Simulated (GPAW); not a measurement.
## LiCl (Fm-3m): dielectric function

Aim: the dielectric function of LiCl (Fm-3m), with and without local fields.

Program: GPAW 26.7.0. Level of theory: LDA and many-body steps on it, plane waves. Results are calculated unless marked as measured.

### Step 1. The starting structure

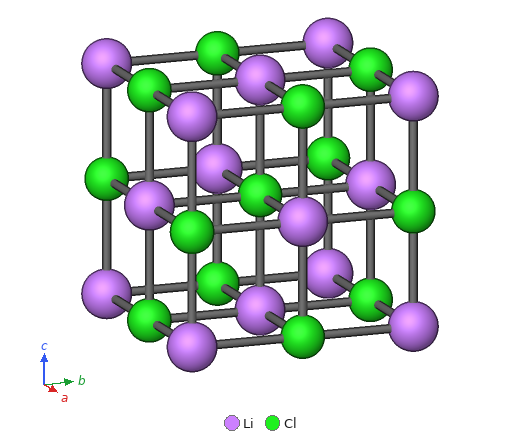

The cell as given, slightly off an axis (lithium purple, chlorine green). This picture shows the conventional cell, with its axes. Some periodic images of atoms are drawn too.

As a file:

```
Li Cl
1.0
     0.00000    2.57150    2.57150
     2.57150    0.00000    2.57150
     2.57150    2.57150    0.00000
Li Cl
1 1
Cartesian
  0.0000 0.0000 0.0000
  2.5715 2.5715 2.5715
```

The cell and positions come from the Crystallography Open Database and are kept as given unless a step says otherwise.

### Step 2. Empty states on the mesh, 10×10×10 mesh, 45 bands

This step: GPAW 26.7.0; DFT, LDA, plane waves, PAW.

The sums over transitions need many empty states on a uniform mesh; this step solves for them.

Input file run.py:

```python
import json
import numpy as np
from gpaw.mpi import world
from gpaw import GPAW

calc = GPAW('gs.gpw').fixed_density(kpts={'size': (10, 10, 10), 'gamma': True},
    nbands=52,
    convergence={'bands': 45},
    txt='nscf.txt')
calc.write('full.gpw', mode='all')
res = {}
kpts = calc.get_ibz_k_points()
res['kpts'] = kpts
res['eigenvalues'] = [calc.get_eigenvalues(kpt=k) for k in range(len(kpts))]
res['n_electrons'] = calc.get_number_of_electrons()

if world.rank == 0:
    with open('result.json', 'w') as f:
        json.dump(res, f, default=lambda x: x.tolist())
```

Run with:

```bash
> mpirun -n 4 gpaw python run.py
```

Numbers of over 12 decimals in the logs are rounded to 6 here.

Log:

```text
Diagonalizing LCAO Hamiltonian
Converting LCAO to pw mode
convergence criteria:
- Maximum integral of absolute [eigenst]ate change: 4e-08 eV^2 / valence electron
maximum number of iterations: 100

SCF iterations
|iter     |     time |      energy | eigst |  dens |
|iter:   1|  |             | +4.34 |       |
|iter:   2|  |             | +3.06 |       |
|iter:   3|  |             | +1.96 |       |
[...]
|iter:  11|  |             | -6.74 |       |
|iter:  12|  |             | -7.24 |       |
|iter:  13|  |             | -7.75c|       |
SCF steps: 13
  __  _  _
 | _ |_)|_||  |
 |__||  | ||/\| - 26.7.0

Input parameters:
  mode=PW(ecut=600.0),
  convergence={'bands': 45},
  gpts=array([21, 21, 21]),
  kpts=MonkhorstPack(size=(10, 10, 10), gamma=True),
  maxiter=100,
  nbands=52,
  occupations=Occupations(name='fermi-dirac', width=0.001, fixmagmom=False),
  parallel={},
  xc=XC(name='LDA')
# Writing to full.gpw (mode='all')
  [... matrices ...]

timing:  # [seconds]
  Total: 0.047  # ━━━━━━━━━━━━━━━━━━━━━━━━━━━━━━━━━━━━━━━━━━━━━━━━━━━━━━━━━━━
```

Wall time 20 s (4 MPI ranks of Arm Neoverse V1, shared host); peak memory 0.66 GiB.

This step gave:

* gap: 5.937 eV
* k of the valence top: 0.2, 0.1, 0.1
* k of the conduction bottom: 0, 0, 0
* least direct gap: 5.941 eV
* k points computed: 47
* lowest point of the top converged band, above the valence top: 57.6178 eV

On this mesh the gap is 5.937 eV.

### Step 3. RPA response

The response function is computed on a frequency grid, with local fields up to the given cutoff.

This step: linear response, RPA, on LDA, plane waves, PAW.

Input file run.py:

```python
import json
import numpy as np
from gpaw.mpi import world
from gpaw.response.df import DielectricFunction

df = DielectricFunction('full.gpw',
    ecut=50,
    nbands=45,
    eta=0.2,
    frequencies={'type': 'nonlinear', 'domega0': 0.05, 'omega2': 10.0},
    intraband=False,
    txt='df.txt')
res = {'optical': {}, 'eels': []}
for d in 'x':
    y0, y = df.get_dielectric_function(direction=d, xc='RPA', filename=None)
    res['optical'][d] = [y0.real, y0.imag, y.real, y.imag]
res['w'] = df.get_frequencies()
for q_c in [[0.1, 0, 0], [0.2, 0, 0], [0.5, 0, 0], [0.8, 0, 0], [1.2, 0, 0]]:
    res['eels'].append(df.get_eels_spectrum(q_c=q_c, xc='RPA', filename=None))

if world.rank == 0:
    with open('result.json', 'w') as f:
        json.dump(res, f, default=lambda x: x.tolist())
```

Run with:

```bash
> mpirun -n 4 gpaw python run.py
```

Log:

```text
Using integrator: PointIntegrator
NonLinearFrequencyDescriptor(from 0.000 to 77.361 eV, 369 points)
Nonperiodic BCs:  [False False False]
Using integrator: PointIntegrator
NonLinearFrequencyDescriptor(from 0.000 to 77.361 eV, 369 points)
Nonperiodic BCs:  [False False False]

Calculating chi0 body with:
    Ground state adapter containing:
    Number of spins: 1
    Number of kpoints: 1000
    Number of irreducible kpoints: 47
    Number of completely occupied states: 4
    Number of partially occupied states: 4
    Occupied states memory: 0.565247 M / cpu

    Linear response parametrization:
    q_c: [0.0, 0.0, 0.0]
    Number of frequency points: 369
    Planewave cutoff: 50.0
    Number of bands: 45
    Number of planewaves: 27
    Broadening (eta): 0.2
    comm.size: 4
    kncomm.size: 4
    blockcomm.size: 1

    Memory estimate of potentially large arrays:
        chi0_wGG: 4.104630 M / cpu
Integrating chi0 body.

Symmetries of q_c:
    Direct symmetries (Uq -> q): 48
    Indirect symmetries (TUq -> q): 0
In total 48 allowed symmetries.

  [... matrices ...]
47 groups of equivalent kpoints. 95.3% reduction.

Integral kind: spectral function

Calculating chi0 optical extensions with:
    Ground state adapter containing:
    Number of spins: 1
    Number of kpoints: 1000
    Number of irreducible kpoints: 47
    Number of completely occupied states: 4
    Number of partially occupied states: 4
    Occupied states memory: 0.565247 M / cpu

    Linear response parametrization:
    Number of frequency points: 369
    Planewave cutoff: 50.0
    Number of bands: 45
    Number of planewaves: 27
    Broadening (eta): 0.2
Integrating chi0 head and wings.

Symmetries of q_c:
    Direct symmetries (Uq -> q): 48
    Indirect symmetries (TUq -> q): 0
In total 48 allowed symmetries.

  [... matrices ...]
47 groups of equivalent kpoints. 95.3% reduction.

Integral kind: spectral function wings

Calculating chi0 body with:
    Ground state adapter containing:
    Number of spins: 1
    Number of kpoints: 1000
    Number of irreducible kpoints: 47
    Number of completely occupied states: 4
    Number of partially occupied states: 4
    Occupied states memory: 0.565247 M / cpu

    Linear response parametrization:
    q_c: [0.1, 0.0, 0.0]
    Number of frequency points: 369
    Planewave cutoff: 50.0
    Number of bands: 45
    Number of planewaves: 24
    Broadening (eta): 0.2
    comm.size: 4
    kncomm.size: 4
    blockcomm.size: 1

    Memory estimate of potentially large arrays:
        chi0_wGG: 3.2431640625 M / cpu
Integrating chi0 body.

Symmetries of q_c:
    Direct symmetries (Uq -> q): 6
    Indirect symmetries (TUq -> q): 0
In total 6 allowed symmetries.

  [... matrices ...]
220 groups of equivalent kpoints. 78.0% reduction.

Integral kind: spectral function

[... 4 further calls ...]
```

The job ended after 17 s (4 MPI ranks; peak memory 0.83 GiB).

This step gave:

```
ε at zero frequency           : 2.851
the same without local fields : 3.349
```

The static value is 2.85.

The ε₂ has structure finer than the step of the table below, so its rows give means over 2.5 eV, whole bins alone (the curve runs from 0 to 39.8 eV). Peaks (eV: height): xx, no local fields 8.80: 6.21, 10.00: 6.95; xx, local fields 8.00: 3.89, 8.80: 4.28, 10.00: 3.36.

RPA, broadening 0.2 eV. Table of ε₂ by photon energy; means over each step:

```
photon energy (eV)  xx, no local fields  xx, local fields
               2.5               0.0349            0.0267
               5.0                0.231             0.194
               7.5                 3.68              2.97
              10.0                 5.74              3.19
              12.5                 2.56              2.69
              15.0                0.819             0.874
              17.5                0.719             0.607
              20.0                0.571             0.656
              22.5                0.180             0.423
              25.0                0.140             0.279
              27.5               0.0650             0.264
              30.0               0.0377             0.235
              32.5               0.0238             0.140
              35.0               0.0254            0.0994
              37.5               0.0194            0.0541
```

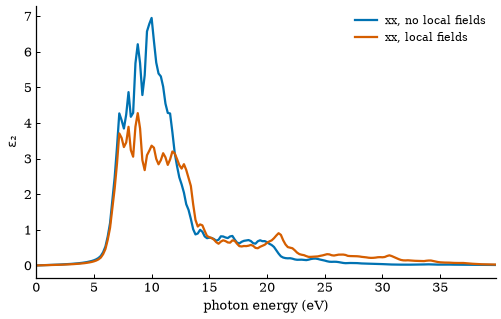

ε₂ against photon energy.

Optical limit, local fields. The loss function, xx by energy loss; read off at these points:

```
energy loss (eV)  loss function, xx
             0.0                  0
             2.0            0.00215
             4.0            0.00533
             6.0             0.0215
             8.0              0.161
            10.0              0.241
            12.0              0.313
            14.0              0.735
            16.0               1.33
            17.4               1.38
            18.0               1.14
            20.0              0.746
            22.0               1.47
            22.4               1.66
            24.0              0.724
            26.0              0.624
            28.0              0.587
            30.0              0.470
            30.8              0.619
            32.0              0.339
            34.0              0.290
            36.0              0.151
            38.0             0.0818
```

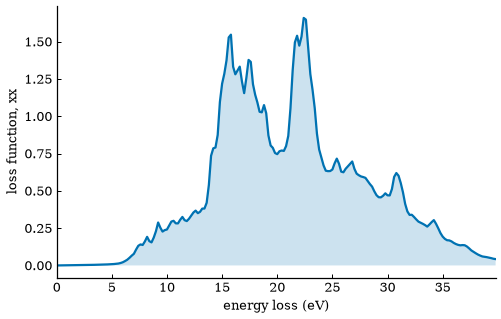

Loss function, xx against energy loss.

The -Im 1/eps(q) has structure finer than the step of the table below, so its rows give means over 5 eV, whole bins alone (the curve runs from 0 to 39.8 eV). Peaks (eV: height): q = 0.212 1/A 15.6: 1.42, 22.4: 1.63; q = 0.423 1/A 16.0: 1.29, 21.8: 1.54; q = 1.058 1/A 14.8: 0.680, 22.0: 1.01, 26.8: 1.01, 30.4: 0.787; q = 1.693 1/A 30.8: 1.03; q = 2.539 1/A 12.0: 0.114, 31.0: 0.466.

RPA, local fields; q along the first reciprocal vector. The -Im 1/eps(q) by energy loss; means over each step:

```
energy loss (eV)  q = 0.212 1/A  q = 0.423 1/A  q = 1.058 1/A  q = 1.693 1/A  q = 2.539 1/A
               5         0.0228         0.0150        0.00439        0.00412        0.00316
              10          0.240          0.219          0.113         0.0929         0.0808
              15          0.946          0.884          0.543          0.217         0.0745
              20           1.08           1.01          0.628          0.267         0.0984
              25          0.854          0.892          0.903          0.564          0.185
              30          0.499          0.535          0.704          0.749          0.330
              35          0.168          0.157          0.245          0.428          0.323
```

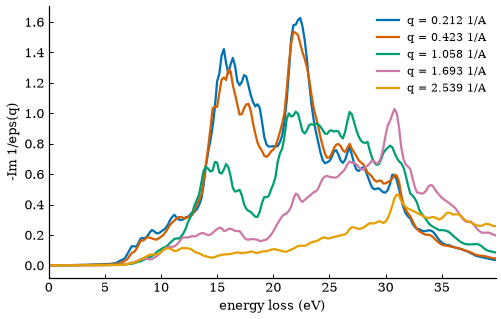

-Im 1/eps(q) against energy loss.

### Step 4. ALDA response

This step: linear response, ALDA, on LDA, plane waves, PAW.

Edit run.py of step 3 so:

```diff
@@ -14,7 +14,7 @@
 for d in 'x':
-    y0, y = df.get_dielectric_function(direction=d, xc='RPA', filename=None)
+    y0, y = df.get_dielectric_function(direction=d, xc='ALDA', filename=None)
     res['optical'][d] = [y0.real, y0.imag, y.real, y.imag]
 res['w'] = df.get_frequencies()
-for q_c in [[0.1, 0, 0], [0.2, 0, 0], [0.5, 0, 0], [0.8, 0, 0], [1.2, 0, 0]]:
-    res['eels'].append(df.get_eels_spectrum(q_c=q_c, xc='RPA', filename=None))
+for q_c in [[0.5, 0, 0]]:
+    res['eels'].append(df.get_eels_spectrum(q_c=q_c, xc='ALDA', filename=None))
```

Run with:

```bash
> mpirun -n 4 gpaw python run.py
```

Log:

```text
Using integrator: PointIntegrator
NonLinearFrequencyDescriptor(from 0.000 to 77.361 eV, 369 points)
Nonperiodic BCs:  [False False False]
Using integrator: PointIntegrator
NonLinearFrequencyDescriptor(from 0.000 to 77.361 eV, 369 points)
Nonperiodic BCs:  [False False False]

Calculating chi0 body with:
    Ground state adapter containing:
    Number of spins: 1
    Number of kpoints: 1000
    Number of irreducible kpoints: 47
    Number of completely occupied states: 4
    Number of partially occupied states: 4
    Occupied states memory: 0.565247 M / cpu

    Linear response parametrization:
    q_c: [0.0, 0.0, 0.0]
    Number of frequency points: 369
    Planewave cutoff: 50.0
    Number of bands: 45
    Number of planewaves: 27
    Broadening (eta): 0.2
    comm.size: 4
    kncomm.size: 4
    blockcomm.size: 1

    Memory estimate of potentially large arrays:
        chi0_wGG: 4.104630 M / cpu
Integrating chi0 body.

Symmetries of q_c:
    Direct symmetries (Uq -> q): 48
    Indirect symmetries (TUq -> q): 0
In total 48 allowed symmetries.

  [... matrices ...]
47 groups of equivalent kpoints. 95.3% reduction.

Integral kind: spectral function

Calculating chi0 optical extensions with:
    Ground state adapter containing:
    Number of spins: 1
    Number of kpoints: 1000
    Number of irreducible kpoints: 47
    Number of completely occupied states: 4
    Number of partially occupied states: 4
    Occupied states memory: 0.565247 M / cpu

    Linear response parametrization:
    Number of frequency points: 369
    Planewave cutoff: 50.0
    Number of bands: 45
    Number of planewaves: 27
    Broadening (eta): 0.2
Integrating chi0 head and wings.

Symmetries of q_c:
    Direct symmetries (Uq -> q): 48
    Indirect symmetries (TUq -> q): 0
[...]
(0,0)   1.00000000  1.00000000  yes
      (1,-1)  0.00000000  0.00000000  yes
      (1,0)   0.00000000  0.00000000  yes
[...]
In total: 1.000000 of the surface norm square is covered on average
      In total: 1.000000 of the surface norm square could be covered on average

    RSHE of atom 1
      (l,m)   max weight  avg weight  included
[...]
In total: 1.000000 of the surface norm square is covered on average
      In total: 1.000000 of the surface norm square could be covered on average

  [... matrices ...]

Calculating chi0 body with:
    Ground state adapter containing:
    Number of spins: 1
    Number of kpoints: 1000
    Number of irreducible kpoints: 47
    Number of completely occupied states: 4
    Number of partially occupied states: 4
    Occupied states memory: 0.565247 M / cpu

    Linear response parametrization:
    q_c: [0.5, 0.0, 0.0]
    Number of frequency points: 369
    Planewave cutoff: 50.0
    Number of bands: 45
    Number of planewaves: 34
    Broadening (eta): 0.2
    comm.size: 4
    kncomm.size: 4
    blockcomm.size: 1

    Memory estimate of potentially large arrays:
        chi0_wGG: 6.508850 M / cpu
Integrating chi0 body.

Symmetries of q_c:
    Direct symmetries (Uq -> q): 12
    Indirect symmetries (TUq -> q): 0
In total 12 allowed symmetries.

  [... matrices ...]
116 groups of equivalent kpoints. 88.4% reduction.

Integral kind: spectral function

Calculating ALDA kernel
Calculating f(G)
    Calculating PAW corrections

    RSHE of atom 0
      (l,m)   max weight  avg weight  included
[...]
In total: 1.000000 of the surface norm square is covered on average
      In total: 1.000000 of the surface norm square could be covered on average

    RSHE of atom 1
      (l,m)   max weight  avg weight  included
[...]
(4,1)   0.00000000  0.00000000  yes
      (4,2)   0.00000000  0.00000000  yes
[... further lines of this kind ...]
      In total: 1.000000 of the surface norm square is covered on average
      In total: 1.000000 of the surface norm square could be covered on average
```

The job ended after 6.4 s (4 MPI ranks; peak memory 0.83 GiB).

Numbers from this step:

```yaml
eps_at_zero_frequency: 2.995
the_same_without_local_fields: 3.349
```

The static value is 3.00.

### Step 5. RPA response, local-field cutoff (10×10×10 mesh, 45 bands, screening to 15 eV, broadening 0.2 eV)

This step: linear response, RPA, on LDA, plane waves, PAW.

Edit run.py of step 4 so:

```diff
@@ -6,3 +6,3 @@
 df = DielectricFunction('full.gpw',
-    ecut=50,
+    ecut=15,
     nbands=45,
@@ -14,3 +14,3 @@
 for d in 'x':
-    y0, y = df.get_dielectric_function(direction=d, xc='ALDA', filename=None)
+    y0, y = df.get_dielectric_function(direction=d, xc='RPA', filename=None)
     res['optical'][d] = [y0.real, y0.imag, y.real, y.imag]
@@ -18,3 +18,3 @@
 for q_c in [[0.5, 0, 0]]:
-    res['eels'].append(df.get_eels_spectrum(q_c=q_c, xc='ALDA', filename=None))
+    res['eels'].append(df.get_eels_spectrum(q_c=q_c, xc='RPA', filename=None))
```

Run with:

```bash
> mpirun -n 4 gpaw python run.py
```

Log:

```text
Using integrator: PointIntegrator
NonLinearFrequencyDescriptor(from 0.000 to 77.361 eV, 369 points)
Nonperiodic BCs:  [False False False]
Using integrator: PointIntegrator
NonLinearFrequencyDescriptor(from 0.000 to 77.361 eV, 369 points)
Nonperiodic BCs:  [False False False]

Calculating chi0 body with:
    Ground state adapter containing:
    Number of spins: 1
    Number of kpoints: 1000
    Number of irreducible kpoints: 47
    Number of completely occupied states: 4
    Number of partially occupied states: 4
    Occupied states memory: 0.565247 M / cpu

    Linear response parametrization:
    q_c: [0.0, 0.0, 0.0]
    Number of frequency points: 369
    Planewave cutoff: 15.0
    Number of bands: 45
    Number of planewaves: 1
    Broadening (eta): 0.2
    comm.size: 4
    kncomm.size: 4
    blockcomm.size: 1

    Memory estimate of potentially large arrays:
        chi0_wGG: 0.00563049 M / cpu
Integrating chi0 body.

Symmetries of q_c:
    Direct symmetries (Uq -> q): 48
    Indirect symmetries (TUq -> q): 0
In total 48 allowed symmetries.

  [... matrices ...]
47 groups of equivalent kpoints. 95.3% reduction.

Integral kind: spectral function

Calculating chi0 optical extensions with:
    Ground state adapter containing:
    Number of spins: 1
    Number of kpoints: 1000
    Number of irreducible kpoints: 47
    Number of completely occupied states: 4
    Number of partially occupied states: 4
    Occupied states memory: 0.565247 M / cpu

    Linear response parametrization:
    Number of frequency points: 369
    Planewave cutoff: 15.0
    Number of bands: 45
    Number of planewaves: 1
    Broadening (eta): 0.2
Integrating chi0 head and wings.

Symmetries of q_c:
    Direct symmetries (Uq -> q): 48
    Indirect symmetries (TUq -> q): 0
In total 48 allowed symmetries.

  [... matrices ...]
47 groups of equivalent kpoints. 95.3% reduction.

Integral kind: spectral function wings

Calculating chi0 body with:
    Ground state adapter containing:
    Number of spins: 1
    Number of kpoints: 1000
    Number of irreducible kpoints: 47
    Number of completely occupied states: 4
    Number of partially occupied states: 4
    Occupied states memory: 0.565247 M / cpu

    Linear response parametrization:
    q_c: [0.5, 0.0, 0.0]
    Number of frequency points: 369
    Planewave cutoff: 15.0
    Number of bands: 45
    Number of planewaves: 2
    Broadening (eta): 0.2
    comm.size: 4
    kncomm.size: 4
    blockcomm.size: 1

    Memory estimate of potentially large arrays:
        chi0_wGG: 0.022522 M / cpu
Integrating chi0 body.

Symmetries of q_c:
    Direct symmetries (Uq -> q): 12
    Indirect symmetries (TUq -> q): 0
In total 12 allowed symmetries.

  [... matrices ...]
116 groups of equivalent kpoints. 88.4% reduction.

Integral kind: spectral function
```

It took 5.9 s on 4 MPI ranks; peak memory 0.77 GiB.

This step gave:

```yaml
eps_at_zero_frequency: 3.349
the_same_without_local_fields: 3.349
```

The static value is 3.35.

### Step 6. RPA response, fewer bands (10×10×10 mesh, 6 bands, screening to 50 eV, broadening 0.2 eV)

Edit run.py of step 5 so:

```diff
@@ -6,4 +6,4 @@
 df = DielectricFunction('full.gpw',
-    ecut=15,
-    nbands=45,
+    ecut=50,
+    nbands=6,
     eta=0.2,
@@ -17,3 +17,3 @@
 res['w'] = df.get_frequencies()
-for q_c in [[0.5, 0, 0]]:
+for q_c in []:
     res['eels'].append(df.get_eels_spectrum(q_c=q_c, xc='RPA', filename=None))
```

Run with:

```bash
> mpirun -n 4 gpaw python run.py
```

Log:

```text
Using integrator: PointIntegrator
NonLinearFrequencyDescriptor(from 0.000 to 25.076 eV, 247 points)
Nonperiodic BCs:  [False False False]
Using integrator: PointIntegrator
NonLinearFrequencyDescriptor(from 0.000 to 25.076 eV, 247 points)
Nonperiodic BCs:  [False False False]

Calculating chi0 body with:
    Ground state adapter containing:
    Number of spins: 1
    Number of kpoints: 1000
    Number of irreducible kpoints: 47
    Number of completely occupied states: 4
    Number of partially occupied states: 4
    Occupied states memory: 0.565247 M / cpu

[...]
Ground state adapter containing:
    Number of spins: 1
    Number of kpoints: 1000
    Number of irreducible kpoints: 47
    Number of completely occupied states: 4
    Number of partially occupied states: 4
    Occupied states memory: 0.565247 M / cpu

    Linear response parametrization:
    Number of frequency points: 247
    Planewave cutoff: 50.0
    Number of bands: 6
    Number of planewaves: 27
    Broadening (eta): 0.2
Integrating chi0 head and wings.

Symmetries of q_c:
    Direct symmetries (Uq -> q): 48
    Indirect symmetries (TUq -> q): 0
In total 48 allowed symmetries.

  [... matrices ...]
47 groups of equivalent kpoints. 95.3% reduction.

Integral kind: spectral function wings
```

Wall time 3.4 s (4 MPI ranks); peak memory 0.47 GiB.

This step gave:

```yaml
eps_at_zero_frequency: 2.476
the_same_without_local_fields: 2.616
```

(Continued in part 2 of 2.)

[Paths, hosts, dates, memory and timing lines, banners, echoed tables and standing remarks are left out of the program output.]

[Logs are printed without paths, hosts, clocks, repeated set-up lines and the standing remarks that a program may print on its own settings, such as how far it seeks lower states.]

[Runs of the session that timed out or met a known fault of the program may be left out.]

[Hosts, paths, dates, database ids (printed as entryN), source tags and the programs' standing remarks are cut or masked in the printed files.]
